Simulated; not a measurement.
# Structure of CaIn₂

CaIn₂ in the hexagonal space group P6₃/mmc; a = 4.873 Å and c = 7.630 Å. This is the relaxed structure, by PBEsol.

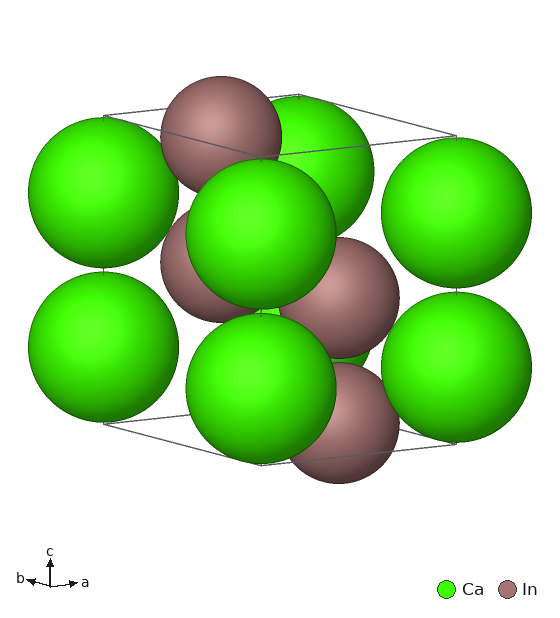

Balls are drawn so that nearest neighbours touch.

Around each Ca lie twelve In and two Ca, six at 3.21 Å and eight at 3.61–3.82 Å. Around each In lie six Ca and four In, seven at 2.91–3.21 Å and three at 3.61 Å.

The conventional cell holds 2 formula units in 156.9 Å³, which makes a density of 5.71 g/cm³. The run says nothing on whether this crystal structure is the stable one.

The run (cell relaxation, PBEsol, CaIn2, 6 atoms, k-mesh 9×9×5, cutoff 420 eV) took 14 s on 4 threads of Arm Neoverse V1, shared host.
